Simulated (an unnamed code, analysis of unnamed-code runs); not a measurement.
# AlH3 (R-3c): V_H, q = +1, part 2 of 2

How does the lattice of AlH3 (R-3c) respond to V_H at charge +1, and which states lie at the filling edge? The model is a cell of 64 host atoms with 1 H taken out.

unnamed code; plane-wave PAW DFT, r2SCAN; relaxation and single points of a defect supercell at fixed charge in a uniform background.

So far: The structure; Relaxation, r2SCAN.

## 3. Levels and charges at this geometry

Level of this step: plane-wave PAW DFT, r2SCAN; single point of a charged defect supercell on the structure relaxed with r2SCAN (unnamed code).

The relaxed structure is kept and the sampling changed to a 2×2×2 shifted mesh. This run also reports how far each state near the gap is spread.

The sampling is now a 2×2×2 shifted mesh.

Input file qp1.point/input.yaml:

```yaml
crystal:
  checkpoint: "../qp1.relax_smeared.run"
  host: checkpoint
total_charge: 1
basis:
  ecutwfc: 500
  xc_grid: 2
hamiltonian:
  xc: r2scan
kpoints:
  mp_grid: { grid: [2, 2, 2], shift: [0.5, 0.5, 0.5] }
scf:
  occupations: { method: fermi_dirac, width: 0.01 }
  max_iter: 60
output:
  forces: true
  eigenvalues: true
  charged_corrections:
    epsilon: [4.62, 4.62, 4.82]
    static_epsilon: [11.29, 11.29, 13.67]
    defect_position: [0.375, 0.561336, 0.688664]
  eigenstates: { localisation: true }
  populations: true
  band_densities: [{ bands: [v1, v1] }, { bands: [c1, c1] }]
  write_density: true
  write_potential: true
  volumetric_format: npy
checkpoint:
  read: "../qp1.relax_smeared.run"
  write: "../qp1.point.run"
  compress: false
  write_wavefunctions: false
  write_every: 100000
```

Run with:

```sh
dft run input.yaml --threads 4 --pin off --max-ram 7536MiB --backend cpu --events-out ev --progress --plain --runs-dir out
```

Numbers of over 12 decimals in the logs are rounded to 6 here.

The log of the run:

```text
[...]
crystal.checkpoint: the structure is that of <dir>, a `relax` run, at its step 6: its result, under r2scan at a charge of 1 e; 63 atoms read, 0 with a starting moment; crystal.structure_sha256 for this input is
[...]
Crystal: 63 atoms, lattice volume = 533.723 Å³
Basis set: ecut = 500 eV, 13541 PW (Γ), exchange–correlation on 144×144×144 points (8 copies of the dense FFT grid, shifted against one another)
Bands: 110, of which v1, the nominal top of the filled ones, is band 47 counted from 1 (46 counted from 0)
Symmetry: 1 space group operations
[...]
k-points: 4 of 8 (time reversal used)
[...]
SCF iter   5: F=-9402.775772 eV  HF=-9402.775772 eV  |F-HF|=3.41e-8  |Δ(HF+E_count)|=   9.44e-7  Δρ=2.39e-6  dr2=3.26e-8  dr2_τ=8.19e-10  ethr=1.06e-10  ⟨swp⟩=14.0  Hψ=3141  notcnv=0
SCF 1 converged in 5 iterations: F = -9402.775772 eV  dr2 = 3.26e-8
[...]
SCF converged after 5 iterations
Free energy (F): -9402.775772 eV
[...]
Internal energy: -9402.775772 eV  (E = F + TS)
E sigma→0 (E₀):  -9402.775772 eV
Fermi energy:    2.681165 eV
[...]
--- Forces (eV/Å), atoms counted from 1 ---
  atom   1  Al    -0.01054151     0.01825638    -0.02562031
  atom   2  Al     0.00728619    -0.00503079    -0.00960746
  [... 10 atoms left out ...]
  atom  13  H     -0.05297040     0.00994619     0.00797737
  [... 9 atoms left out ...]
  atom  23  H      0.01129747     0.05311827     0.03697087
  [... 1 atom left out ...]
  atom  25  Al     0.05442414    -0.02110634    -0.07799814
  [... 1 atom left out ...]
  atom  27  H     -0.01895235    -0.03594633    -0.00184389
  atom  28  H     -0.05074054     0.01658826    -0.03740788
  [... 1 atom left out ...]
  atom  30  H      0.01818459     0.05051127    -0.00676883
  atom  31  H      0.06929155     0.00038863     0.00921559
  [... 10 atoms left out ...]
  atom  42  H     -0.03411941    -0.05874860    -0.00989245
  [... 12 atoms left out ...]
  atom  55  H      0.04039344    -0.00188670     0.00118014
  [... 1 atom left out ...]
  atom  57  Al    -0.00790729    -0.05775698     0.07822808
  [... 6 atoms left out ...]
  max |Σ_I F_I| component: 1.86e-4 eV/Å
[...]
F Makov-Payne    = n/a  (the rows are of the electrons' constant alone; dft place-levels tells what screens the charge)
[...]
--- Band table (eV) ---
[...]
[... further k-points left out ...]
--- Löwdin populations: 63 sites ---
  site symbol       q [e]
     0     Al      2.1660
     1     Al      2.1785
  [... 10 atoms left out ...]
    12      H      1.2480
  [... 9 atoms left out ...]
    22      H      1.2355
  [... 1 atom left out ...]
    24     Al      2.1203
  [... 1 atom left out ...]
    26      H      1.2331
    27      H      1.2356
  [... 1 atom left out ...]
    29      H      1.2480
    30      H      1.2513
  [... 10 atoms left out ...]
    41      H      1.2514
  [... 12 atoms left out ...]
    54      H      1.2332
  [... 1 atom left out ...]
    56     Al      2.1203
  [... 6 atoms left out ...]
  spilling = 0.009296 (of n_electrons = 94.000000)
--- Band densities, each state counted as filled ---
  window                                       electrons  max residual (eV)  cut levels
  bands: [v1, v1]                               2.000000             2.3e-9           0
  bands: [c1, c1]                               2.000000             4.4e-4           0
```

It took 20 s on 4 threads of Arm Neoverse V2, shared host; peak memory 1.8 GiB; 73 s of CPU time.

Under r2SCAN at a 2×2×2 shifted mesh the largest force component on this structure is 0.08 eV/Å.

States next to the filling edge at the first k-point, on the run's own zero (eigenstates.tsv). The participation number counts the atoms that a state is spread over, of 63; bands count from 0.

| spin | band | energy (eV) | occupation | participation | largest share on | share |
| --- | --- | --- | --- | --- | --- | --- |
| both | 41 | 0.238 | 2.00 | 36.7 | H35 | 0.06 |
| both | 42 | 0.265 | 2.00 | 41.5 | H54 | 0.04 |
| both | 43 | 0.677 | 2.00 | 35.1 | H31 | 0.05 |
| both | 44 | 0.761 | 2.00 | 22.7 | H59 | 0.09 |
| both | 45 | 0.797 | 2.00 | 32.8 | H53 | 0.05 |
| both | 46 | 0.826 | 2.00 | 38.2 | H5 | 0.03 |
| both | 47 | 4.454 | 0.00 | 48.3 | Al25 | 0.04 |
| both | 48 | 4.993 | 0.00 | 33.2 | Al25 | 0.08 |
| both | 49 | 5.422 | 0.00 | 55.6 | Al9 | 0.03 |
| both | 50 | 5.489 | 0.00 | 59.0 | Al57 | 0.02 |
| both | 51 | 5.559 | 0.00 | 55.8 | Al25 | 0.03 |

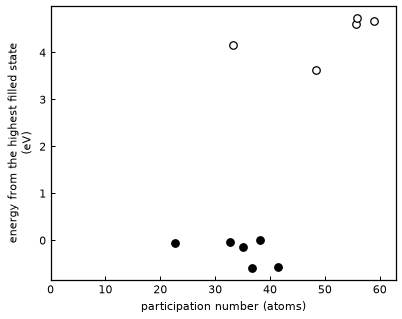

States next to the filling edge at the first k-point: energy against spread. Filled marks are occupied, open marks empty.

Under r2SCAN at the first k-point of a 2×2×2 shifted mesh, the highest filled state is spread over 38 of 63 atoms, and the lowest empty one, 3.63 eV above it, is spread over 48 of 63 atoms.

Valence electrons by atom (Löwdin), nearest atoms first, with the excess over far atoms of the same element, which can also hold differences between inequivalent host sites (the log counts sites from 0):

| atom | distance from the centre (Å) | electrons | excess |
| --- | --- | --- | --- |
| Al25 | 2.03 | 2.120 | -0.049 |
| Al57 | 2.03 | 2.120 | -0.050 |
| H30 | 2.30 | 1.248 | 0.002 |
| H13 | 2.31 | 1.248 | 0.002 |
| H27 | 2.34 | 1.233 | -0.013 |
| H55 | 2.34 | 1.233 | -0.013 |
| H28 | 2.38 | 1.236 | -0.011 |
| H23 | 2.38 | 1.235 | -0.011 |

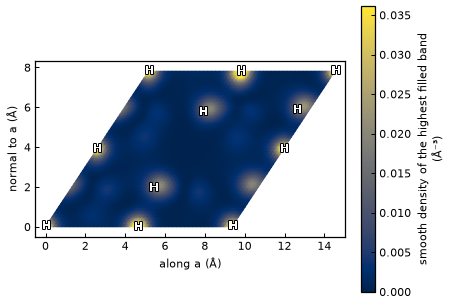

Smooth density of the highest filled band in the ac plane at fractional y = 0.561, through the centre, with atoms of H within 0.45 Å of it.

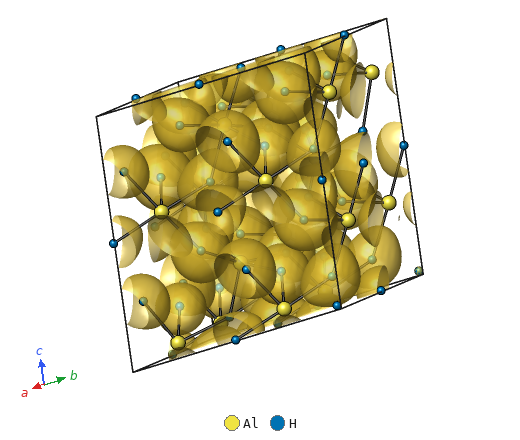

Surface of smooth density of the highest filled band = 0.0043 Å⁻³, which holds about 70 % of the integral of its size. Bonds to atoms that aren't drawn are left out.

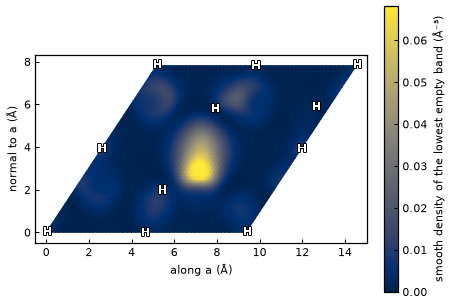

Smooth density of the lowest empty band in the ac plane at fractional y = 0.561, through the centre, with atoms of H within 0.45 Å of it.

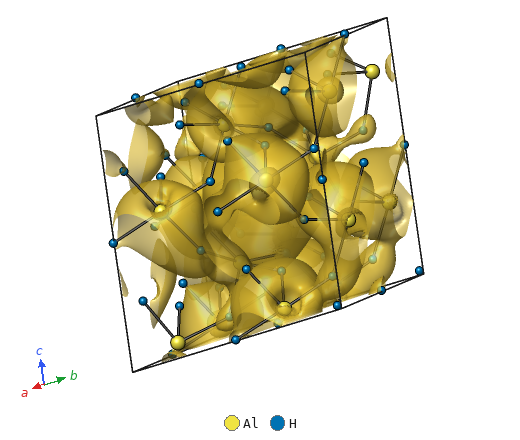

Surface of smooth density of the lowest empty band = 0.0044 Å⁻³, which holds about 70 % of the integral of its size. Bonds to atoms that aren't drawn are left out.

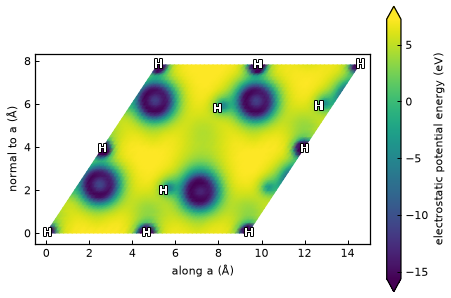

Electrostatic potential energy in the ac plane at fractional y = 0.561, through the centre, with atoms of H within 0.45 Å of it. With pseudopotentials it is smooth inside the atoms' cores, unlike the true potential.

From the caveats of place-levels on the r2SCAN run of this state at a 2×2×2 shifted mesh, each cut to its opening words:

- charge +1: it parts from the run at its places by a charge that spreads by about 1.3 Å along one vector (1.3 Å or more is wide), by its potential at epsilon [4.62, 4.62, [...]
- charge +1: its alignment with the host at atomic sites is doubtful: the cell is too small to show whether the defect's potential has decayed: take a larger one
- charge +1: its alignment with the host at atomic sites is doubtful: the bonds of the host's hydrogens, which are not read, differ in the charged cell from the host's by [...]

## 4. Outcome

```yaml
charge: +1
total_moment: none, the run has no spin polarisation
energy_gained_in_the_first_finished_relaxation_of_this_state_as_set_up: 1.65 eV, from the randomly displaced start
largest_displacement_from_the_ideal_sites: 0.32 Å
atoms_nearest_to_the_centre: Al 2.03, Al 2.03, H 2.30, H 2.31, H 2.34, H 2.34, H 2.38, H 2.38, H 2.40, H 2.40 Å
highest_filled_state_at_the_first_k_point: spread over 38 of 63 atoms
lowest_empty_state_at_the_first_k_point: 3.63 eV above it, spread over 48 of 63 atoms
```

In words: At charge +1 the cell relaxes by 1.65 eV from its start (a figure that depends in part on that start) in its first finished relaxation; after the last one (r2SCAN) atoms stand up to 0.32 Å from the ideal sites; at the first k-point the highest filled state is spread over 38 of 63 atoms and the lowest empty one lies 3.63 eV above it. place-levels (r2SCAN) holds charge +1 at 0 μB, and puts (+1/0) at 2.80 eV above the valence top, with a gap of 3.04 eV. The energy fell by 1.652 eV from the randomly displaced start; against the sites as typed, Al25 ends farthest off, by 0.32 Å, once the mean shift is taken out. Against a neutral run at the same places, place-levels reads the difference in charge as wide (1.34 Å where it is widest against the cell, wide from 1.26 Å); the carrier so read can be that of either run. What this leaves open: the images are only 8.9 Å apart; r2SCAN makes the gap too small and tends to spread out bound carriers.

[Logs are printed without paths, hosts, clocks, repeated set-up lines and the standing remarks that a program may print on its own settings, such as how far it seeks lower states.]

[Hosts, paths, dates, database ids (printed as entryN), source tags and the programs' standing remarks are cut or masked in the printed files.]

[A defect's name tells the site on which it was built; relaxed atoms can leave that site.]

[For some hosts the program warned that the k-mesh of the response run may be too coarse for force constants and the static dielectric constant; such warnings are not shown here.]
